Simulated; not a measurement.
# AlN₂+ (triplet): one geometry, many settings

What do other methods and options give for AlN₂+ (triplet) at this geometry, and how long do they take?

Method: the settings change from run to run; program: unnamed code, Gaussian basis.

36 further runs of the same task are left out: 14 for a known fault of the program, 9 that didn't finish, 13 set aside as unsound or not needed.

## Step 1: What is computed

The geometry is a PBE0/def2-TZVP stationary point (not a proven minimum) of the parent state, kept for this charge and spin.

3 atoms, charge 1, spin multiplicity 3.

Atoms are counted from 1 here; the program's logs count them from 0.

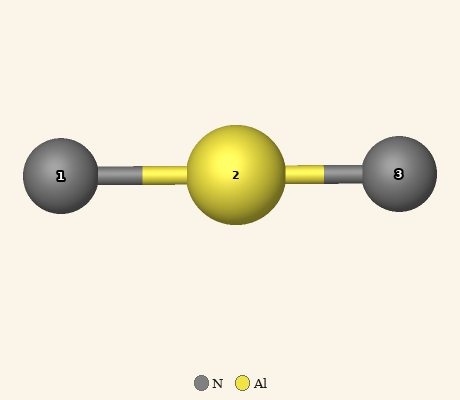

The structure; nitrogen grey, aluminium yellow; atoms are numbered from 1 in the order of the file.

## Step 2: CASSCF(4,3)/def2-SVP

in.yaml

```yaml
crystal:
  periodic: [false, false, false]
  atoms:
    - {symbol: N, position_ang: [0.000000, 0.000000, 1.825500]}
    - {symbol: Al, position_ang: [0.000000, 0.000000, -0.043000]}
    - {symbol: N, position_ang: [0.000000, 0.000000, -1.782500]}
basis:
  gaussian: {orbitals: def2-SVP, point_charges: [{charge: 1.00, position_ang: [4.582, 0.927, -0.112]}]}
total_charge: 1
magnetization: {spin_polarized: false, initial_magnetization: 2}
correlation: {active_space: {window: {electrons: 4, orbitals: 3}, states: [{multiplicity: 3, weights: [1, 1]}]}}
```

Launch:

```sh
dft run in.yaml --threads 1 --pin off --events-out ev --progress --plain --max-ram 2393MiB
```

Log:

```text
Functional definition: HF
  name "HF"
  cite "Fock, Z. Phys. 61, 126 (1930) doi:10.1007/BF01340294"
  parent pbe
  exchange = exact_x
  correlation = 0
776 factors; integrals over basis functions are off by at most 1.2e-7 eV
mean field evaluation 1: about -9512.8697 eV, gradient 4.6e1 eV
mean field evaluation 2: about -9512.8738 eV, gradient 4.6e1 eV
mean field evaluation 4: about -9517.1035 eV, gradient 2.5e1 eV
mean field evaluation 8: about -9523.1538 eV, gradient 1.2e1 eV
mean field evaluation 16: about -9523.9870 eV, gradient 8.0e-3 eV
mean field evaluation 32: about -9523.1191 eV, gradient 6.2e0 eV
mean field evaluation 64: about -9523.9869 eV, gradient 4.4e-2 eV
mean field evaluation 96: about -9518.1522 eV, gradient 7.1e0 eV
mean field evaluation 128: about -9522.6976 eV, gradient 3.2e-1 eV
mean field -9523.98697599 eV, -350.0000657773 hartree, gradient 2.1e-6 eV, S^2 2.000000; 14 other end points of the search recorded, 0 dependent functions left out
reference -9523.98697599 eV, -350.0000657773 hartree; 14, 12 occupied and 32, 34 virtual orbitals, 776 factors
state -9523.84551676 eV, -349.9948672465 hartree
state -9522.79061366 eV, -349.9561002728 hartree
Total energy: -9523.31806521 eV, -349.9754837597 hartree
```

Wall time 2.8 s (1 thread of Intel Xeon 6975P-C, shared host).

From the report: 9 determinants; active occupations (of the averaged states) 1.50, 1.50, 1.00.

## Step 3: HF/cc-pVDZ

in.yaml

```yaml
crystal:
  periodic: [false, false, false]
  atoms:
    - {symbol: N, position_ang: [0.000000, 0.000000, 1.825500]}
    - {symbol: Al, position_ang: [0.000000, 0.000000, -0.043000]}
    - {symbol: N, position_ang: [0.000000, 0.000000, -1.782500]}
basis:
  gaussian: {orbitals: cc-pVDZ}
total_charge: 1
magnetization: {spin_polarized: false, initial_magnetization: 2}
hamiltonian: {xc: hf}
accuracy: high
output: {orbitals: {seedname: orbitals}}
```

The command is unchanged.

Log, shortened:

```text
Functional definition: HF
  name "HF"
  cite "Fock, Z. Phys. 61, 126 (1930) doi:10.1007/BF01340294"
  parent pbe
[...]
921 factors; integrals over basis functions are off by at most 3.9e-9 eV
[...]
mean field -9532.02765981 eV, -350.2955554577 hartree, gradient 2.0e-8 eV, S^2 2.000000; 12 other end points of the search recorded, 0 dependent functions left out
reference -9532.02765981 eV, -350.2955554577 hartree; 14, 12 occupied and 32, 34 virtual orbitals, 921 factors
Total energy: -9532.02765981 eV, -350.2955554577 hartree
```

Wall time 2 s (1 thread of Intel Xeon 6975P-C, shared host).

## Step 4: BCCD on UHF/cc-pVDZ

in.yaml: that of step 3 with these lines changed.

```diff
@@ -9,5 +9,4 @@
 total_charge: 1
-magnetization: {spin_polarized: false, initial_magnetization: 2}
-hamiltonian: {xc: hf}
-accuracy: high
-output: {orbitals: {seedname: orbitals}}
+magnetization: {spin_polarized: true, initial_magnetization: 2}
+correlation: {method: bccd, electrons: outside_noble_gas}
+scf: {omitted_lower_state_checks: [cluster_reference]}
```

Same command.

Log, shortened:

```text
Functional definition: HF
  name "HF"
  cite "Fock, Z. Phys. 61, 126 (1930) doi:10.1007/BF01340294"
  parent pbe
[...]
454 factors; integrals over basis functions are off by at most 3.6e-4 eV
[...]
mean field -9534.00613205 eV, -350.3682629714 hartree, gradient 3.5e-6 eV, S^2 3.040664; 17 other end points of the search recorded, 0 dependent functions left out
7 core orbitals not correlated: weight in the atoms' cores, before any rotation towards them, 1.000 or more for the frozen orbitals, at most 0.000 for the correlated occupied ones
reference -9534.00613205 eV, -350.3682629714 hartree; 7, 5 occupied and 32, 34 virtual orbitals, 454 factors
second order -6.12293208 eV of doubles, -0.00000000 eV of singles
cycle   1  -6.87986525 eV  change   -7.6e-1 eV  update   8.1e-2
[...]
cycle  25  -7.38379129 eV  change    5.7e-6 eV  update   1.5e-6
WARN: the results are in doubt because among natural orbitals the method converges to other amplitudes
Total energy: -9541.38992334 eV, -350.6396122963 hartree
In doubt: among natural orbitals the method converges to other amplitudes
Checks for a lower state left out: cluster_reference
```

Wall time 3.2 s (1 thread of Intel Xeon 6975P-C, shared host).

From the report: ⟨S²⟩ of the determinant 3.041 (pure triplet: 2.00); correlation -7.3838 eV; largest double amplitude 0.15. The determinant is far from a pure spin state, so its energy mixes those of several spin states (harmless only where they are near-degenerate, as at dissociation). The program marks this result as in doubt; its last lines say why.

## Step 5: NEVPT2(2,4)/cc-pVDZ

in.yaml

```yaml
crystal:
  periodic: [false, false, false]
  atoms:
    - {symbol: N, position_ang: [0.000000, 0.000000, 1.825500]}
    - {symbol: Al, position_ang: [0.000000, 0.000000, -0.043000]}
    - {symbol: N, position_ang: [0.000000, 0.000000, -1.782500]}
basis:
  gaussian: {orbitals: cc-pVDZ}
total_charge: 1
magnetization: {spin_polarized: false, initial_magnetization: 2}
correlation: {method: sc_nevpt2, electrons: outside_noble_gas, active_space: {window: {electrons: 2, orbitals: 4}}}
accuracy: high
```

Launched as before.

Log, shortened:

```text
Functional definition: HF
  name "HF"
  cite "Fock, Z. Phys. 61, 126 (1930) doi:10.1007/BF01340294"
  parent pbe
[...]
921 factors; integrals over basis functions are off by at most 3.9e-9 eV
[...]
mean field -9532.02765981 eV, -350.2955554577 hartree, gradient 2.0e-8 eV, S^2 2.000000; 9 other end points of the search recorded, 0 dependent functions left out
reference -9532.02765981 eV, -350.2955554577 hartree; 14, 12 occupied and 32, 34 virtual orbitals, 921 factors
state -9532.17599002 eV, -350.3010064923 hartree
state -9532.17599002 eV, -350.3010064923 hartree; corrected -9538.85548902 eV, -350.5464735531 hartree
state -9529.03027296 eV, -350.1854035227 hartree
state -9529.03027296 eV, -350.1854035227 hartree; corrected -9539.06029814 eV, -350.5540001494 hartree
state -9529.03027296 eV, -350.1854035227 hartree; corrected -9539.06029814 eV, -350.5540001494 hartree
state -9532.13416266 eV, -350.2994693650 hartree
state -9532.13416266 eV, -350.2994693650 hartree; corrected -9538.81804351 eV, -350.5450974558 hartree
state -9529.03027296 eV, -350.1854035227 hartree; corrected -9539.06029814 eV, -350.5540001494 hartree
WARN: 2 active orbitals are nearly empty or full. The corrections depend on them more than the energy does, and are more stable in an active space without them
WARN: the results are in doubt because another end's mean lies 3.146 eV lower, and its corrected mean 0.205 eV higher
Total energy: -9539.06029814 eV, -350.5540001494 hartree
In doubt: another end's mean lies 3.146 eV lower, and its corrected mean 0.205 eV higher
```

Wall time 13 s (1 thread of Intel Xeon 6975P-C, shared host).

From the report: 16 determinants; active occupations 1.00, 1.00, 0.00, 0.00. Mind the lines of doubt at the end of the log.

## Step 6: CCSD(T)/6-31G

in.yaml

```yaml
crystal:
  periodic: [false, false, false]
  atoms:
    - {symbol: N, position_ang: [0.000000, 0.000000, 1.825500]}
    - {symbol: Al, position_ang: [0.000000, 0.000000, -0.043000]}
    - {symbol: N, position_ang: [0.000000, 0.000000, -1.782500]}
basis:
  gaussian: {orbitals: 6-31G}
total_charge: 1
magnetization: {spin_polarized: false, initial_magnetization: 2}
hamiltonian: {xc: {name: PBE0}}
correlation: {method: ccsd_t, electrons: outside_noble_gas}
output: {forces: true}
```

Same command.

Log, shortened:

```text
Functional definition: PBE0
  name "PBE0"
  cite "Adamo & Barone, J. Chem. Phys. 110, 6158 (1999) doi:10.1063/1.478522"
  cite "Perdew, Burke & Ernzerhof, Phys. Rev. Lett. 77, 3865 (1996) doi:10.1103/PhysRevLett.77.3865"
  parent pbe
[...]
402 factors; integrals over basis functions are off by at most 9.4e-5 eV
[...]
mean field -9550.75001124 eV, -350.9835891822 hartree, gradient 1.7e-6 eV, S^2 2.000000; 2 other end points of the search recorded, 0 dependent functions left out
[...]
unrestricted determinant -9531.48279646 eV, -350.2755320988 hartree, S^2 3.0370
7 core orbitals not correlated: weight in the atoms' cores, before any rotation towards them, 1.000 or more for the frozen orbitals, at most 0.000 for the correlated occupied ones
reference -9529.24580563 eV, -350.1933242022 hartree; 7, 5 occupied and 17, 19 virtual orbitals, 402 factors
second order -4.67487637 eV of doubles, -0.39918971 eV of singles
cycle   1  -5.01137879 eV  change    4.9e-2 eV  update   1.3e-1
[...]
cycle  33  -5.53771537 eV  change   -5.0e-7 eV  update   3.7e-7
perturbative correction -0.24787296 eV, -0.0091091633 hartree
WARN: in the space of 9 natural orbitals, full CI finds another state of this spin 1.464 eV below this run's state, or below the method's energy where it doesn't find this run's state
[...]
Total energy: -9535.03139396 eV, -350.4059406516 hartree
Atom 0 at     0.000000     0.000000     1.825500 Å, force     0.000000    -0.000000     2.236242 eV/Å
Atom 1 at     0.000000     0.000000    -0.043000 Å, force     0.000000    -0.000000     3.030395 eV/Å
Atom 2 at     0.000000     0.000000    -1.782500 Å, force    -0.000000    -0.000000    -5.266637 eV/Å
Dipole moment:    -0.000000    -0.000000    -0.029805 e Å
```

It took 3.7 s on 1 thread of Intel Xeon 6975P-C, shared host.

From the report: correlation -5.7856 eV; T1 0.024; largest double amplitude 0.16. The orbitals are Kohn-Sham ones, so correlation energy and T1 don't compare with those on Hartree-Fock orbitals. The report marks this result as in doubt.

## Step 7: CASSCF(4,4)/def2-SVP

in.yaml

```yaml
crystal:
  periodic: [false, false, false]
  atoms:
    - {symbol: N, position_ang: [0.000000, 0.000000, 1.825500]}
    - {symbol: Al, position_ang: [0.000000, 0.000000, -0.043000]}
    - {symbol: N, position_ang: [0.000000, 0.000000, -1.782500]}
basis:
  gaussian: {orbitals: def2-SVP}
total_charge: 1
magnetization: {spin_polarized: false, initial_magnetization: 2}
correlation: {active_space: {window: {electrons: 4, orbitals: 4}, states: [{multiplicity: 3, weights: [1, 1, 1, 1]}], root: 0}}
accuracy: high
scf: {lower_state_search: full}
```

Same command.

Log, shortened:

```text
Functional definition: HF
  name "HF"
  cite "Fock, Z. Phys. 61, 126 (1930) doi:10.1007/BF01340294"
  parent pbe
[...]
871 factors; integrals over basis functions are off by at most 3.8e-9 eV
[...]
mean field -9527.11454986 eV, -350.1150019972 hartree, gradient 1.6e-8 eV, S^2 2.000000; 19 other end points of the search recorded, 0 dependent functions left out
reference -9527.11454986 eV, -350.1150019972 hartree; 14, 12 occupied and 32, 34 virtual orbitals, 871 factors
state -9529.54957752 eV, -350.2044876131 hartree
state -9527.89217183 eV, -350.1435790775 hartree
state -9527.89217183 eV, -350.1435790775 hartree
state -9527.82788176 eV, -350.1412164610 hartree
[...]
Total energy: -9529.54957752 eV, -350.2044876131 hartree
```

It took 5 s on 1 thread of Intel Xeon 6975P-C, shared host.

From the report: 36 determinants; active occupations (of the averaged states) 1.03, 1.03, 0.97, 0.97.

## Step 8: HF/6-31G*

in.yaml

```yaml
crystal:
  periodic: [false, false, false]
  atoms:
    - {symbol: N, position_ang: [0.000000, 0.000000, 1.825500]}
    - {symbol: Al, position_ang: [0.000000, 0.000000, -0.043000]}
    - {symbol: N, position_ang: [0.000000, 0.000000, -1.782500]}
basis:
  gaussian: {orbitals: "6-31G*"}
total_charge: 1
magnetization: {spin_polarized: false, initial_magnetization: 2}
hamiltonian: {xc: hf}
output: {forces: true, orbitals: {seedname: orbitals}}
```

The command is unchanged.

Log, shortened:

```text
Functional definition: HF
  name "HF"
  cite "Fock, Z. Phys. 61, 126 (1930) doi:10.1007/BF01340294"
  parent pbe
[...]
435 factors; integrals over basis functions are off by at most 9.4e-4 eV
[...]
mean field -9531.47641292 eV, -350.2752975080 hartree, gradient 2.9e-5 eV, S^2 2.000000; 7 other end points of the search recorded, 0 dependent functions left out
[...]
reference -9531.47641292 eV, -350.2752975080 hartree; 14, 12 occupied and 35, 37 virtual orbitals, 435 factors
Total energy: -9531.47641292 eV, -350.2752975080 hartree
Atom 0 at     0.000000     0.000000     1.825500 Å, force     0.000000     0.000000    -0.236857 eV/Å
Atom 1 at     0.000000     0.000000    -0.043000 Å, force    -0.000000    -0.000000     2.786386 eV/Å
Atom 2 at     0.000000     0.000000    -1.782500 Å, force     0.000000     0.000000    -2.549529 eV/Å
Dipole moment:    -0.000000    -0.000000    -0.061585 e Å
```

It took 1.3 s on 1 thread of Intel Xeon 6975P-C, shared host.

## Step 9: CCSD on ROHF/6-31G*

in.yaml: that of step 8 with these lines changed.

```diff
@@ -10,3 +10,4 @@
 magnetization: {spin_polarized: false, initial_magnetization: 2}
-hamiltonian: {xc: hf}
-output: {forces: true, orbitals: {seedname: orbitals}}
+correlation: {method: ccsd, electrons: all}
+scf: {omitted_lower_state_checks: [cluster_reference]}
+output: {forces: true}
```

The command is unchanged.

Log, shortened:

```text
Functional definition: HF
  name "HF"
  cite "Fock, Z. Phys. 61, 126 (1930) doi:10.1007/BF01340294"
  parent pbe
[...]
435 factors; integrals over basis functions are off by at most 9.4e-4 eV
[...]
mean field -9531.47641292 eV, -350.2752975080 hartree, gradient 7.7e-6 eV, S^2 2.000000; 11 other end points of the search recorded, 0 dependent functions left out
reference -9531.47641292 eV, -350.2752975080 hartree; 14, 12 occupied and 35, 37 virtual orbitals, 435 factors
second order -7.16537492 eV of doubles, -0.09619503 eV of singles
cycle   1  -8.02166271 eV  change   -7.6e-1 eV  update   8.8e-2
[...]
cycle  26  -8.54277872 eV  change   -1.6e-8 eV  update   7.0e-7
WARN: in the space of 9 natural orbitals, full CI finds another state of this spin 1.440 eV below this run's state, or below the method's energy where it doesn't find this run's state
[...]
Total energy: -9540.01919164 eV, -350.5892388354 hartree
Atom 0 at     0.000000     0.000000     1.825500 Å, force     0.000000    -0.000000     0.506143 eV/Å
Atom 1 at     0.000000     0.000000    -0.043000 Å, force     0.000000     0.000000     2.654618 eV/Å
Atom 2 at     0.000000     0.000000    -1.782500 Å, force     0.000000    -0.000000    -3.160762 eV/Å
Dipole moment:    -0.000000     0.000000    -0.050456 e Å
Checks for a lower state left out: cluster_reference
```

Run time: 19 s. Hardware: 1 thread of Intel Xeon 6975P-C, shared host; peak memory 0.25 GiB.

From the report: correlation -8.5428 eV; T1 0.019; largest double amplitude 0.17. The report marks this result as in doubt.

## Step 10: CCSDTQ on UHF/STO-3G

in.yaml

```yaml
crystal:
  periodic: [false, false, false]
  atoms:
    - {symbol: N, position_ang: [0.000000, 0.000000, 1.825500]}
    - {symbol: Al, position_ang: [0.000000, 0.000000, -0.043000]}
    - {symbol: N, position_ang: [0.000000, 0.000000, -1.782500]}
basis:
  gaussian: {orbitals: STO-3G}
total_charge: 1
magnetization: {spin_polarized: true, initial_magnetization: 2}
correlation: {method: ccsdtq, electrons: valence}
accuracy: high
```

Launched as before.

Log, shortened:

```text
Functional definition: HF
  name "HF"
  cite "Fock, Z. Phys. 61, 126 (1930) doi:10.1007/BF01340294"
  parent pbe
[...]
324 factors; integrals over basis functions are off by at most 1.2e-8 eV
[...]
mean field -9421.05879257 eV, -346.2175248038 hartree, gradient 2.3e-8 eV, S^2 3.125549; 27 other end points of the search recorded, 0 dependent functions left out
determinant -9421.05879257 eV, -346.2175248038 hartree, with singles and doubles -9423.33315668 eV, -346.3011061432 hartree
determinant -9420.96434958 eV, -346.2140540879 hartree, with singles and doubles -9423.31738532 eV, -346.3005265564 hartree
determinant -9419.46742928 eV, -346.1590432818 hartree, with singles and doubles -9422.06033881 eV, -346.2543309492 hartree
determinant -9419.08084223 eV, -346.1448364696 hartree, with singles and doubles -9421.70230377 eV, -346.2411734043 hartree
[...]
determinant -9417.79219382 eV, -346.0974795141 hartree, with singles and doubles -9420.25450427 eV, -346.1879677540 hartree
determinant -9417.60376790 eV, -346.0905549891 hartree, with singles and doubles -9419.23698934 eV, -346.1505747700 hartree
determinant -9421.05879257 eV, -346.2175248038 hartree, with singles and doubles -9423.94631439 eV, -346.3236392738 hartree
determinant -9420.96434958 eV, -346.2140540879 hartree, with singles and doubles -9423.99116400 eV, -346.3252874664 hartree
[...]
7 core orbitals not correlated: weight in the atoms' cores, before any rotation towards them, 0.999 or more for the frozen orbitals, at most 0.000 for the correlated occupied ones
reference -9420.96434958 eV, -346.2140540879 hartree; 7, 5 occupied and 5, 7 virtual orbitals, 324 factors
second order -1.31677322 eV of doubles, -0.00000000 eV of singles
cycle   1  -1.67042565 eV  change   -3.5e-1 eV  update   9.2e-2
[...]
cycle 178  -3.38523626 eV  change  -2.1e-10 eV  update  3.0e-10
WARN: these amplitudes may be one of several solutions (largest doubles amplitude 0.57, level shift 0.00 eV)
Total energy: -9424.34958583 eV, -346.3384592257 hartree
```

It took 95 s on 1 thread of Intel Xeon 6975P-C, shared host; peak memory 0.91 GiB.

From the report: ⟨S²⟩ of the determinant 3.072 (pure triplet: 2.00); correlation -3.3852 eV; T1 0.044; largest double amplitude 0.57. The determinant is far from a pure spin state, so its energy mixes those of several spin states (harmless only where they are near-degenerate, as at dissociation). The report flags that the cluster equations may have other roots.

## Step 11: All runs side by side

 † marks a result that the program doubts.

| level | correlated | functions | energy (eV) | time |
| --- | --- | --- | --- | --- |
| CASSCF(4,3)/def2-SVP (mean of several states, beside a point charge) |  | 46 | -9523.3181 | 2.8 s |
| HF/cc-pVDZ |  | 46 | -9532.0277 | 2 s |
| BCCD on UHF/cc-pVDZ † | outside noble gas | 46 | -9541.3899 | 3.2 s |
| NEVPT2(2,4)/cc-pVDZ † | outside noble gas | 46 | -9539.0603 | 13 s |
| CCSD(T)/6-31G (on PBE0 orbitals) † | outside noble gas | 31 | -9535.0314 | 3.7 s |
| CASSCF(4,4)/def2-SVP (lowest root of an average) |  | 46 | -9529.5496 | 5 s |
| HF/6-31G* |  | 49 | -9531.4764 | 1.3 s |
| CCSD on ROHF/6-31G* † | all | 49 | -9540.0192 | 19 s |
| CCSDTQ on UHF/STO-3G † | valence | 19 | -9424.3496 | 95 s |

## Step 12: Results

```
quantity                         value
    runs                             9
quickest              HF/6-31G*, 1.3 s
 slowest  CCSDTQ on UHF/STO-3G †, 95 s
```

Total energies in different bases, with other cores or another treatment of relativity can't be set against each other. CCSDTQ on UHF/STO-3G † took 71 times as long as HF/6-31G*; the jobs differ in more than the method.
